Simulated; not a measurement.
**Charge state +2 of Sb_Mg in MgF2 (P4_2/mnm)**

Aim: the structure, spin and electronic states of Sb_Mg in MgF2 (P4_2/mnm) with charge +2. The model is a cell of 72 host atoms with 1 Mg taken out and 1 Sb put in.

Main program and level: unnamed code; plane-wave PAW DFT, PBEsol; relaxation and single points of a defect supercell at fixed charge in a uniform background.

**1. Set-up**

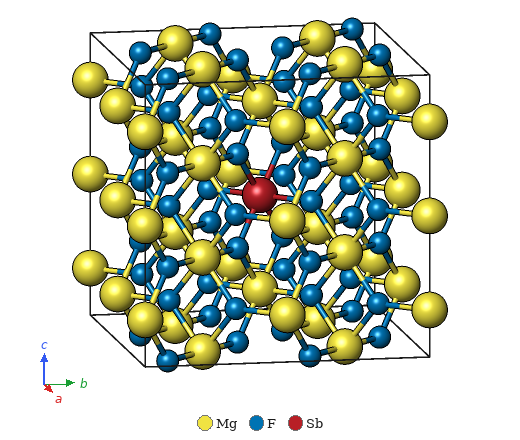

The starting structure, seen slightly off an axis (magnesium yellow, fluorine blue, antimony red). Some periodic images of atoms are drawn too.

The cell holds 72 atoms: 23 Mg, 48 F and 1 Sb. Its edges and angles: a = 9.279 Å, b = 9.279 Å, c = 9.191 Å, α = 90.0°, β = 90.0°, γ = 90.0°. It derives from MgF2 (space group P4_2/mnm). Nearest the centre at fractional (0.500, 0.500, 0.667): Sb68 at 0.00 Å, F15 at 1.99 Å, F71 at 1.99 Å, F28 at 2.00 Å, F54 at 2.00 Å, F34 at 2.00 Å, F48 at 2.00 Å, Mg62 at 3.06 Å. The cell carries charge +2.

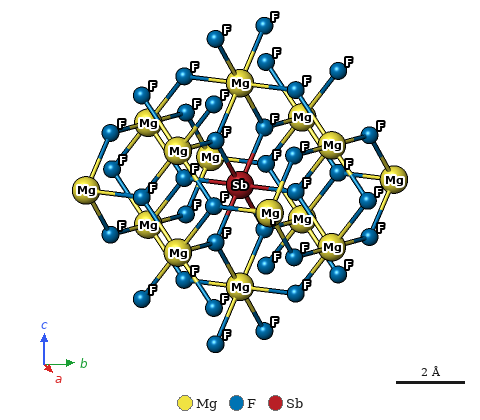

The atoms within 5 Å of the centre.

Coordinates:

```xyz
72
Lattice="9.2787 0.0000 0.0000 0.0000 9.2787 0.0000 0.0000 0.0000 9.1909" Properties=species:S:1:pos:R:3 pbc="T T T"
Mg    2.3197    2.3197    1.5318
Mg    0.0000    0.0000    0.0000
F     3.2315    3.2315    0.0000
F     3.7276    0.9118    1.5318
F     1.4079    1.4079    0.0000
F     0.9118    3.7276    1.5318
Mg    2.3197    2.3197    4.5955
Mg    0.0000    0.0000    3.0636
F     3.2315    3.2315    3.0636
F     3.7276    0.9118    4.5955
F     1.4079    1.4079    3.0636
F     0.9118    3.7276    4.5955
Mg    2.3197    2.3197    7.6591
Mg    0.0000    0.0000    6.1273
F     3.2315    3.2315    6.1273
F     3.7276    0.9118    7.6591
F     1.4079    1.4079    6.1273
F     0.9118    3.7276    7.6591
Mg    2.3197    6.9591    1.5318
Mg    0.0000    4.6394    0.0000
F     3.2315    7.8709    0.0000
F     3.7276    5.5512    1.5318
F     1.4079    6.0472    0.0000
F     0.9118    8.3669    1.5318
Mg    2.3197    6.9591    4.5955
Mg    0.0000    4.6394    3.0636
F     3.2315    7.8709    3.0636
F     3.7276    5.5512    4.5955
F     1.4079    6.0472    3.0636
F     0.9118    8.3669    4.5955
Mg    2.3197    6.9591    7.6591
Mg    0.0000    4.6394    6.1273
F     3.2315    7.8709    6.1273
F     3.7276    5.5512    7.6591
F     1.4079    6.0472    6.1273
F     0.9118    8.3669    7.6591
Mg    6.9591    2.3197    1.5318
Mg    4.6394    0.0000    0.0000
F     7.8709    3.2315    0.0000
F     8.3669    0.9118    1.5318
F     6.0472    1.4079    0.0000
F     5.5512    3.7276    1.5318
Mg    6.9591    2.3197    4.5955
Mg    4.6394    0.0000    3.0636
F     7.8709    3.2315    3.0636
F     8.3669    0.9118    4.5955
F     6.0472    1.4079    3.0636
F     5.5512    3.7276    4.5955
Mg    6.9591    2.3197    7.6591
Mg    4.6394    0.0000    6.1273
F     7.8709    3.2315    6.1273
F     8.3669    0.9118    7.6591
F     6.0472    1.4079    6.1273
F     5.5512    3.7276    7.6591
Mg    6.9591    6.9591    1.5318
Mg    4.6394    4.6394    0.0000
F     7.8709    7.8709    0.0000
F     8.3669    5.5512    1.5318
F     6.0472    6.0472    0.0000
F     5.5512    8.3669    1.5318
Mg    6.9591    6.9591    4.5955
Mg    4.6394    4.6394    3.0636
F     7.8709    7.8709    3.0636
F     8.3669    5.5512    4.5955
F     6.0472    6.0472    3.0636
F     5.5512    8.3669    4.5955
Mg    6.9591    6.9591    7.6591
Sb    4.6394    4.6394    6.1273
F     7.8709    7.8709    6.1273
F     8.3669    5.5512    7.6591
F     6.0472    6.0472    6.1273
F     5.5512    8.3669    7.6591
```

The host's dielectric constants go in as inputs: (2.03, 2.03, 2.06) for the electrons alone, (5.73, 5.73, 4.84) with the ions, from a response run on this crystal (DFPT, PBEsol) at that run's own cell.

The cell's shortest repeat is 9.2 Å.

The total moment is held at 1 μB.

**2. Relaxation, PBEsol**

Random displacements of about 0.05 Å break the site symmetry at the start, so that the relaxation can reach a distorted minimum if there is one. Forces are taken at one point at (¼, ¼, ¼). The cell holds 2 electrons fewer than the neutral one, with a uniform background that keeps it neutral on the whole. The electron count is odd, so at least one spin is unpaired; this run locks the moment at 1 μB.

Contents of qp2_M1.relax/input.yaml:

```yaml
crystal:
  lattice:
    - [4.63936861, 0.0, 0.0]
    - [0.0, 4.63936861, 0.0]
    - [0.0, 0.0, 3.06364118]
  atoms:
    - { symbol: Mg, position: [0.5, 0.5, 0.5] }
    - { symbol: Mg, position: [0.0, 0.0, 0.0] }
    - { symbol: F, position: [0.69653738, 0.69653738, 0.0] }
    - { symbol: F, position: [0.80346262, 0.19653738, 0.5] }
    - { symbol: F, position: [0.30346262, 0.30346262, 0.0] }
    - { symbol: F, position: [0.19653738, 0.80346262, 0.5] }
  supercell: [2, 2, 3]
  defects: [{ substitution: { at: 67, symbol: Sb } }]
total_charge: 2
basis:
  ecutwfc: 420
  xc_grid: 2
hamiltonian:
  xc: pbesol
  pseudopotentials: { kind: paw, paw: { folder: soft_1 }, xc_functional: pbe }
kpoints:
  mp_grid: { grid: [1, 1, 1], shift: [0.25, 0.25, 0.25] }
magnetization:
  spin_polarized: true
  initial_magnetization: 1
  spin_locking: { lock_magnetization: hard }
scf:
  occupations: { method: fixed }
  max_iter: 100
output:
  forces: true
  charged_corrections: { epsilon: [2.03, 2.03, 2.06], static_epsilon: [5.73, 5.73, 4.84] }
relax:
  f_tol: 0.02
  max_steps: 80
  random_displacement: { amplitude: 0.05, seed: 6551 }
checkpoint:
  write: "../qp2_M1.relax.run"
  compress: false
  write_wavefunctions: true
  write_every: 100000
```

The run is started by

```console
$ dft run input.yaml --threads 4 --pin off --max-ram 15073MiB --backend cpu --events-out ev --progress --plain --runs-dir out
```

Numbers of over 12 decimals in the logs are rounded to 6 here.

Output:

```text
[... repeated set-up lines and file paths are left out, and long positions are rounded to six places ...]
Engine: dft, aarch64-unknown-linux-gnu
Pseudopotentials: kind: paw
Pseudopotential: Mg, paw, valence charge 10, recommended cutoff 420 eV (normal), soft_1/Mg.paw
Pseudopotential: F, paw, valence charge 7, recommended cutoff 420 eV (normal), soft_1/F.paw
Pseudopotential: Sb, paw, valence charge 15, recommended cutoff 420 eV (normal), soft_1/Sb.paw
Functional definition: PBEsol
  exchange = pbesol_x
  correlation = pbesol_c
Crystal: 72 atoms, lattice volume = 791.292 Å³
Basis set: ecut = 420 eV, 15483 PW (Γ), exchange–correlation on 128×128×128 points (8 copies of the dense FFT grid, shifted against one another)
Bands: 362, of which v1, the nominal top of the filled ones, is band 290 counted from 1 (289 counted from 0)
Symmetry: 1 space group operations
k-points: 1
Non-local potential: Mg, projectors of the file, l = 0: 3, l = 1: 2, l = 2: 1
Non-local potential: F, projectors of the file, l = 0: 2, l = 1: 2, l = 2: 1
Non-local potential: Sb, projectors of the file, l = 0: 2, l = 1: 2, l = 2: 2, l = 3: 1
PAW form: soft (Blöchl's): semilocal exchange-correlation on the pseudo side does not see the compensation charge
PAW frozen core: Mg, regenerated for the run's functional, and the local potential with it (the file was generated under x = pbe(κ = 0.804, μ = 0.219515), c = pbe(β = 0.066725))
PAW frozen core: F, regenerated for the run's functional, and the local potential with it (the file was generated under x = pbe(κ = 0.804, μ = 0.219515), c = pbe(β = 0.066725))
PAW frozen core: Sb, regenerated for the run's functional, and the local potential with it (the file was generated under x = pbe(κ = 0.804, μ = 0.219515), c = pbe(β = 0.066725))
PAW one-centre angular grid: Mg, 110 points (default); XC on 64 Gauss nodes
PAW one-centre angular grid: F, 110 points (default); XC on 64 Gauss nodes
PAW one-centre angular grid: Sb, 590 points (default); XC on 64 Gauss nodes
Initial density: superposition of atomic densities (chi_scale 0.1, normalization cell, long waves kept (reshape's long-wave potential 0.19 eV rms))
Starting moments: Σ|m| = 1 μB on 72 of 72 sites
Initial wavefunctions: pseudopotential atomic-orbital guess
Functional: x = pbesol(κ = 0.804, μ = 0.123457), c = pbesol(β = 0.046)
SCF iter   1: F=—  HF=-88957.314572 eV  |F-HF|=—  |Δ(HF+E_count)|=         —  Δρ=6.00e-2 (↑5.68e-2 ↓6.00e-2)  dr2=7.63e1  dr2_m=2.09e-1  M=1.000 μB ∫|m|=1.091 μB  β_m=0.30  ethr=3.10e-3  ⟨swp⟩=5.0  Hψ=2256  notcnv=0  defer=132
preconditioner: auto → Resta (q_TF=auto, 2.590 Å⁻¹)  ε∞=3.0  [insulator: Δε(μ)=2.870 eV  Ē_g=18.294 eV  n_scr=250 (ndim 8)  ℏωp=25.9 eV  f_vac=0.004  ε∞_Penn≈3.0]
spin=Collinear: Resta preconditioning applied to the charge; magnetization (m = ρ↑ − ρ↓) channel mixes plain (no charge-response kernel on spin).
SCF iter   2: F=—  HF=-88939.914233 eV  |F-HF|=—  |Δ(HF+E_count)|=    1.74e1  Δρ=3.68e-2 (↑3.47e-2 ↓3.68e-2)  dr2=3.33e1  dr2_m=1.16e-1  M=1.000 μB ∫|m|=1.094 μB  β_m=0.53  ethr=3.10e-3  ⟨swp⟩=2.0  Hψ=1315  notcnv=0  defer=137
SCF iter   3: F=—  HF=-88929.718140 eV  |F-HF|=—  |Δ(HF+E_count)|=    1.02e1  Δρ=9.68e-3 (↑9.15e-3 ↓9.68e-3)  dr2=3.61e0  dr2_m=8.99e-3  M=1.000 μB ∫|m|=1.090 μB  β_m=0.62  ethr=3.10e-3  ⟨swp⟩=3.0  Hψ=1569  notcnv=0  defer=137
SCF iter   4: F=—  HF=-88928.746584 eV  |F-HF|=—  |Δ(HF+E_count)|=   9.72e-1  Δρ=2.72e-3 (↑2.72e-3 ↓2.69e-3)  dr2=2.35e-1  dr2_m=2.41e-4  M=1.000 μB ∫|m|=1.100 μB  β_m=0.71  ethr=6.24e-4  ⟨swp⟩=2.0  Hψ=1067  notcnv=0  defer=141
SCF iter   5: F=—  HF=-88928.738145 eV  |F-HF|=—  |Δ(HF+E_count)|=   8.44e-3  Δρ=9.80e-4 (↑9.80e-4 ↓9.80e-4)  dr2=2.27e-2  dr2_m=8.47e-5  M=1.000 μB ∫|m|=1.101 μB  β_m=0.77  ethr=4.07e-5  ⟨swp⟩=3.0  Hψ=1347  notcnv=0  defer=141
SCF iter   6: F=—  HF=-88928.747614 eV  |F-HF|=—  |Δ(HF+E_count)|=   9.47e-3  Δρ=6.48e-4 (↑5.90e-4 ↓6.48e-4)  dr2=6.97e-3  dr2_m=2.54e-5  M=1.000 μB ∫|m|=1.102 μB  β_m=0.72  ethr=3.92e-6  ⟨swp⟩=3.0  Hψ=1041  notcnv=0  defer=141
SCF iter   7: F=—  HF=-88928.750364 eV  |F-HF|=—  |Δ(HF+E_count)|=   2.75e-3  Δρ=1.06e-4 (↑9.97e-5 ↓1.06e-4)  dr2=2.17e-4  dr2_m=1.09e-6  M=1.000 μB ∫|m|=1.102 μB  β_m=0.78  ethr=1.20e-6  ⟨swp⟩=2.0  Hψ=977  notcnv=0  defer=141
SCF iter   8: F=—  HF=-88928.750553 eV  |F-HF|=—  |Δ(HF+E_count)|=   1.89e-4  Δρ=5.99e-5 (↑5.48e-5 ↓5.99e-5)  dr2=6.25e-5  dr2_m=2.87e-7  M=1.000 μB ∫|m|=1.102 μB  β_m=0.77  ethr=3.75e-8  ⟨swp⟩=2.0  Hψ=1138  notcnv=0  defer=141
SCF iter   9: F=-88928.750590 eV  HF=-88928.750593 eV  |F-HF|=2.72e-6  |Δ(HF+E_count)|=   3.99e-5  Δρ=1.79e-5 (↑1.66e-5 ↓1.79e-5)  dr2=5.24e-6  dr2_m=1.51e-8  M=1.000 μB ∫|m|=1.102 μB  ethr=1.73e-9  ⟨swp⟩=3.0  Hψ=2417  notcnv=0
SCF 1 converged in 9 iterations: F = -88928.750590 eV  dr2 = 5.24e-6
  greatest PAW one-centre occupation: 1.000 electrons in one spin orbital (limit 2), on the Mg atom at site 7 (counted from 0), in its partial waves of l = 0
relax step   1: F+E_penalty+E_count = -88928.75058990 eV  Δ(F+E_penalty+E_count) = +0.000e0 eV  max|allowed force component| = 2.618e0 eV/Å  Δτ_max = 0.0000 Å  (9 SCF iters, dr2 threshold 1.00e-5 eV, accepted)
[... the SCF cycles and remarks between the steps are left out from here to the last step ...]
relax step   2: F+E_penalty+E_count = -88930.49052380 eV  Δ(F+E_penalty+E_count) = -1.740e0 eV  max|allowed force component| = 1.368e0 eV/Å  Δτ_max = 0.0862 Å  (6 SCF iters, dr2 threshold 1.00e-4 eV, accepted)
relax step   3: F+E_penalty+E_count = -88931.42236531 eV  Δ(F+E_penalty+E_count) = -9.318e-1 eV  max|allowed force component| = 2.440e-1 eV/Å  Δτ_max = 0.0992 Å  (6 SCF iters, dr2 threshold 1.00e-4 eV, accepted)
relax step   4: F+E_penalty+E_count = -88931.46680733 eV  Δ(F+E_penalty+E_count) = -4.444e-2 eV  max|allowed force component| = 2.683e-2 eV/Å  Δτ_max = 0.0326 Å  (6 SCF iters, dr2 threshold 3.72e-6 eV, accepted)
SCF iter   1: F=—  HF=-88931.466777 eV  |F-HF|=—  |Δ(HF+E_count)|=         —  Δρ=6.05e-4 (↑4.84e-4 ↓6.05e-4)  dr2=4.18e-3  dr2_m=2.90e-4  M=1.000 μB ∫|m|=1.102 μB  β_m=0.30  ethr=5.50e-6  ⟨swp⟩=5.0  Hψ=1745  notcnv=0  defer=141
SCF iter   2: F=—  HF=-88931.466174 eV  |F-HF|=—  |Δ(HF+E_count)|=   6.03e-4  Δρ=4.16e-4 (↑3.24e-4 ↓4.16e-4)  dr2=1.75e-3  dr2_m=1.35e-4  M=1.000 μB ∫|m|=1.102 μB  β_m=0.57  ethr=7.22e-7  ⟨swp⟩=2.0  Hψ=1173  notcnv=0  defer=141
SCF iter   3: F=—  HF=-88931.465924 eV  |F-HF|=—  |Δ(HF+E_count)|=   2.50e-4  Δρ=6.25e-5 (↑5.26e-5 ↓6.25e-5)  dr2=4.58e-5  dr2_m=2.59e-6  M=1.000 μB ∫|m|=1.102 μB  β_m=0.75  ethr=3.03e-7  ⟨swp⟩=2.5  Hψ=1126  notcnv=0  defer=141
SCF iter   4: F=—  HF=-88931.467785 eV  |F-HF|=—  |Δ(HF+E_count)|=   1.86e-3  Δρ=3.11e-5 (↑2.67e-5 ↓3.11e-5)  dr2=1.43e-5  dr2_m=1.05e-7  M=1.000 μB ∫|m|=1.102 μB  β_m=0.63  ethr=7.91e-9  ⟨swp⟩=2.0  Hψ=1118  notcnv=0  defer=136
SCF iter   5: F=—  HF=-88931.467781 eV  |F-HF|=—  |Δ(HF+E_count)|=   3.34e-6  Δρ=5.38e-6 (↑5.38e-6 ↓4.64e-6)  dr2=4.06e-7  dr2_m=2.37e-8  M=1.000 μB ∫|m|=1.102 μB  β_m=0.77  ethr=2.47e-9  ⟨swp⟩=2.0  Hψ=973  notcnv=0  defer=136
iter 6 did not close the SCF: its close was put off for a magnetic moment that had not settled (scf_convergence_deferred on its scf_iter line)
SCF iter   6: F=-88931.467781 eV  HF=-88931.467781 eV  |F-HF|=2.56e-8  |Δ(HF+E_count)|=   1.78e-7  Δρ=2.26e-6 (↑2.02e-6 ↓2.26e-6)  dr2=8.96e-8  dr2_m=1.65e-9  M=1.000 μB ∫|m|=1.102 μB  β_m=0.81  ethr=1.73e-11  ⟨swp⟩=4.0  Hψ=2168  notcnv=0
SCF iter   7: F=-88931.467781 eV  HF=-88931.467781 eV  |F-HF|=2.06e-8  |Δ(HF+E_count)|=   1.61e-8  Δρ=1.33e-6 (↑1.30e-6 ↓1.33e-6)  dr2=3.19e-8  dr2_m=8.10e-11  M=1.000 μB ∫|m|=1.102 μB  ethr=1.55e-11  ⟨swp⟩=2.0  Hψ=2046  notcnv=0
SCF 5 converged in 7 iterations: F = -88931.467781 eV  dr2 = 3.19e-8
relax step   5: F+E_penalty+E_count = -88931.46778145 eV  Δ(F+E_penalty+E_count) = -9.741e-4 eV  max|allowed force component| = 4.271e-3 eV/Å  Δτ_max = 0.0105 Å  (7 SCF iters, accepted)
NSCF: frozen V_eff on 1 k-points
the band table was solved once a step of the walk had ended and its energy, with any forces and stress, was formed, with the checks that follow a solve (3025 applications of the Hamiltonian). They found nothing against the state; [...]
SCF converged after 7 iterations
Stability checked in part: among states of this total moment the steps that led to this state did not find it unstable. No probe was made; neither looks for a lower state of another moment (fixed_total_moment; see scf.lower_state_search)
Magnetization: 1.0000 μB (290.0000 up, 289.0000 down)
Absolute magnetization: 1.0549 μB (∫|ρ↑−ρ↓|, with the PAW one-centre terms)
Spin contamination: 0.0005 ħ² per cell (⟨S²⟩ above its minimum at these occupations)
Per-site moments (μB) at R_I (Å): [(1.5347302717227445e-5, 0.818657), (3.7955099766511995e-6, 0.812677), (0.00061996, 0.815514), [... 69 left out ...]
Free energy (F): -88931.467781 eV
Harris-Foulkes:  -88931.467781 eV  (|F-HF|=2.06e-8)
Internal energy: -88931.467781 eV  (E = F + TS)
E sigma→0 (E₀):  -88931.467781 eV
Fermi energy:    4.134899 (↑ 4.134899, ↓ 2.557434) eV
--- Per-component energies (eV) ---
  E_band       = -9650.358944
  E_kinetic    = 11320.139589
  E_local      = -65967.119507  (includes V_loc(G=0)·N_el)
  E_nonlocal   = 9079.979397
  E_hartree    = 23168.399021
  E_xc         = -4363.433430
  E_vxc        = -5599.691853  (∫ρ·V_xc dr)
  E_paw        = -20648.413200  (= ΣΔE_a)
  E_vpaw       = -4820.495240  (= ΣTr[D̂ρ^β])
  E_aug_tail   = 0.030271  (compensation charges beyond the density's cutoff)
  E_ewald      = -41524.772859
  E_core_change = 3.722936  (= ΣΔE_core)
  E_smearing   = -0.000000  (= −TS)
  E_closure    = -0.000000  (closes the sum)
  E_deformation_potential = 26.196905  (in the stress; not in F)
  Σ components = -88931.467781   (vs F -88931.467781, Δ=0.00e0)
--- Forces (eV/Å), atoms counted from 1 ---
  atom   1  Mg     0.00043726     0.00034568    -0.00027845
  atom   2  Mg    -0.00016350    -0.00005224    -0.00035854
  [... 12 atoms left out ...]
  atom  15  F      0.00427140     0.00341552    -0.00008250
  [... 12 atoms left out ...]
  atom  28  F     -0.00043148     0.00014868     0.00128222
  [... 5 atoms left out ...]
  atom  34  F     -0.00051401     0.00074583    -0.00043980
  atom  35  F      0.00003227    -0.00059191     0.00014434
  [... 12 atoms left out ...]
  atom  48  F     -0.00071900    -0.00001238     0.00041850
  [... 5 atoms left out ...]
  atom  54  F     -0.00032263     0.00081198    -0.00056428
  [... 1 atom left out ...]
  atom  56  Mg     0.00016602    -0.00044319     0.00112231
  [... 5 atoms left out ...]
  atom  62  Mg     0.00041082    -0.00003922    -0.00104986
  [... 5 atoms left out ...]
  atom  68  Sb    -0.00122287     0.00100057     0.00011117
  [... 2 atoms left out ...]
  atom  71  F     -0.00313485    -0.00386348     0.00040931
  [... 1 atom left out ...]
  max |Σ_I F_I| component: 2.22e-5 eV/Å
--- Charged-cell corrections in eV (Makov–Payne, q = +2.000 e, ε = [5.730, 5.730, 4.840]) ---
  F (periodic)     = -88931.467781  (uncorrected; the corrections below are reported, never added to it)
  E_corr1          = +1.627891  (monopole, q²α_M/2ε̄L, of the cell on which ε is isotropic)
  F Makov-Payne    = -88929.839891  (F + E_corr1; no measured alignment; for a localised charge, not one spread in a band: unchecked)
  no potential alignment in this run, which stands beside a crystal: run the host's input off dft write-host-input, and read the two finished runs by dft place-levels (neither reads a slab, a wire or a sheet, whose cell leaves a vacuum)
--- Band table (eV) ---
  k-point 0 ↑: bands = ["-68.3225", "-68.3195", "-67.9004", "-67.9002", [... 354 left out ...] "18.0734", "18.0915", "18.1708", "18.1885"]
  k-point 0 ↓: bands = ["-68.3224", "-68.3194", "-67.9002", "-67.9000", [... 354 left out ...] "18.0773", "18.1005", "18.1780", "18.1989"]
--- Relaxed structure (5 steps of the walk, 5 accepted, 0 SCFs on fresh bases) ---
  F+E_penalty+E_count = -88931.46778145 eV   max|allowed force component| = 4.271e-3 eV/Å
  atoms:
    - { symbol: Mg, position: [0.252042, 0.251058, 0.166775] }
    - { symbol: Mg, position: [0.000378, -0.000351, 0.003933] }
    [... 12 atoms left out ...]
    - { symbol: F, position: [0.346307, 0.344522, 0.666757] }
    [... 12 atoms left out ...]
    - { symbol: F, position: [0.400488, 0.599532, 0.492491] }
    [... 5 atoms left out ...]
    - { symbol: F, position: [0.400505, 0.599535, 0.841021] }
    - { symbol: F, position: [0.160032, 0.647177, 0.666756] }
    [... 12 atoms left out ...]
    - { symbol: F, position: [0.598818, 0.401237, 0.497079] }
    [... 5 atoms left out ...]
    - { symbol: F, position: [0.598806, 0.401225, 0.836437] }
    [... 1 atom left out ...]
    - { symbol: Mg, position: [0.500790, 0.499245, 0.012390] }
    [... 5 atoms left out ...]
    - { symbol: Mg, position: [0.500782, 0.499239, 0.321131] }
    [... 5 atoms left out ...]
    - { symbol: Sb, position: [0.498081, 0.501943, 0.666756] }
    [... 2 atoms left out ...]
    - { symbol: F, position: [0.655489, 0.653715, 0.666777] }
    [... 1 atom left out ...]
```

The job ended after 2.6 min (4 threads of Arm Neoverse V1, shared host; peak memory 3.2 GiB).

Step by step:

```
step  energy less that of the first step (eV)  largest force component (eV/Å)
   1                                   0.0000                          2.6181
   2                                  -1.7399                          1.3679
   3                                  -2.6718                          0.2440
   4                                  -2.7162                          0.0268
   5                                  -2.7172                          0.0043
```

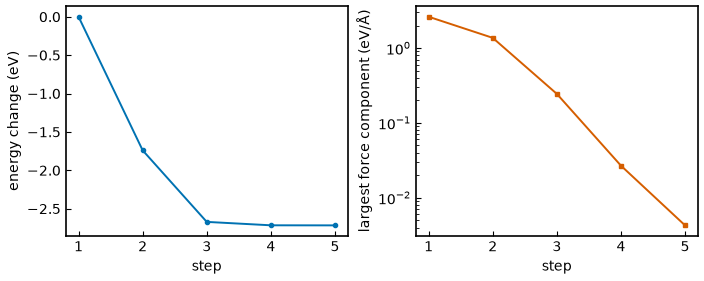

Energy and largest force along the relaxation.

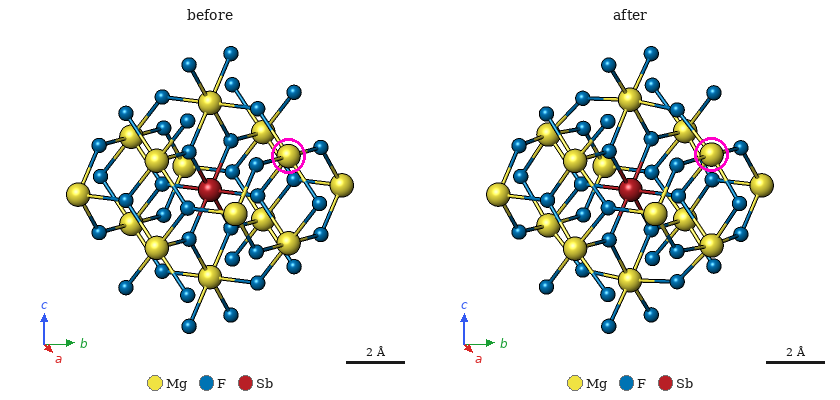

Before and after: the atoms that start within 5 Å of the centre. Mg67, which moves most, is ringed if it is among them.

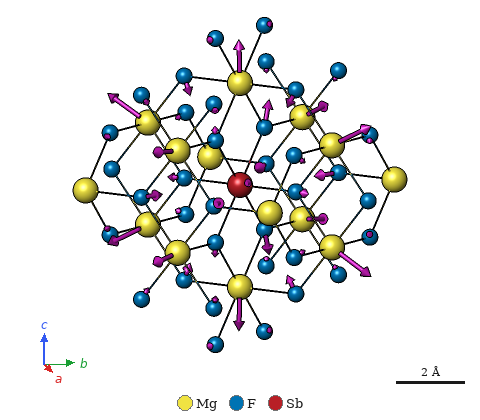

Displacements in the relaxation from the typed sites near the centre, exaggerated, the mean shift taken out; the longest in the cell stands for 0.14 Å.

The atoms that moved most (Å, from the sites as typed, ahead of the random displacement, the mean shift of all atoms taken out):

```
atom      dx      dy      dz  length
Mg67   0.093   0.089   0.067   0.145
 Mg7  -0.089  -0.093  -0.066   0.145
Mg61   0.093   0.089  -0.066   0.145
Mg13  -0.089  -0.093   0.067   0.145
Mg25  -0.085   0.085  -0.017   0.121
Mg31  -0.085   0.084   0.017   0.121
Mg49   0.080  -0.080   0.012   0.114
Mg43   0.080  -0.080  -0.012   0.113
```

The largest force component ends at 0.0043 eV/Å, within the tolerance of 0.02 eV/Å. The energy fell by 2.72 eV, counted from the randomly displaced start.

Neighbours of Sb68 at the end:

```
atom  distance (Å)
 F71         2.029
 F15         2.029
 F48         2.044
 F54         2.044
 F34         2.051
 F28         2.051
Mg62         3.177
Mg56         3.177
```

(Continued in part 2 of 2.)

[Logs are printed without paths, hosts, clocks, repeated set-up lines and the standing remarks that a program may print on its own settings, such as how far it seeks lower states.]

[Hosts, paths, dates, database ids (printed as entryN), source tags and the programs' standing remarks are cut or masked in the printed files.]

[A defect's name tells the site on which it was built; relaxed atoms can leave that site.]

[For some hosts the program warned that the k-mesh of the response run may be too coarse for force constants and the static dielectric constant; such warnings are not shown here.]
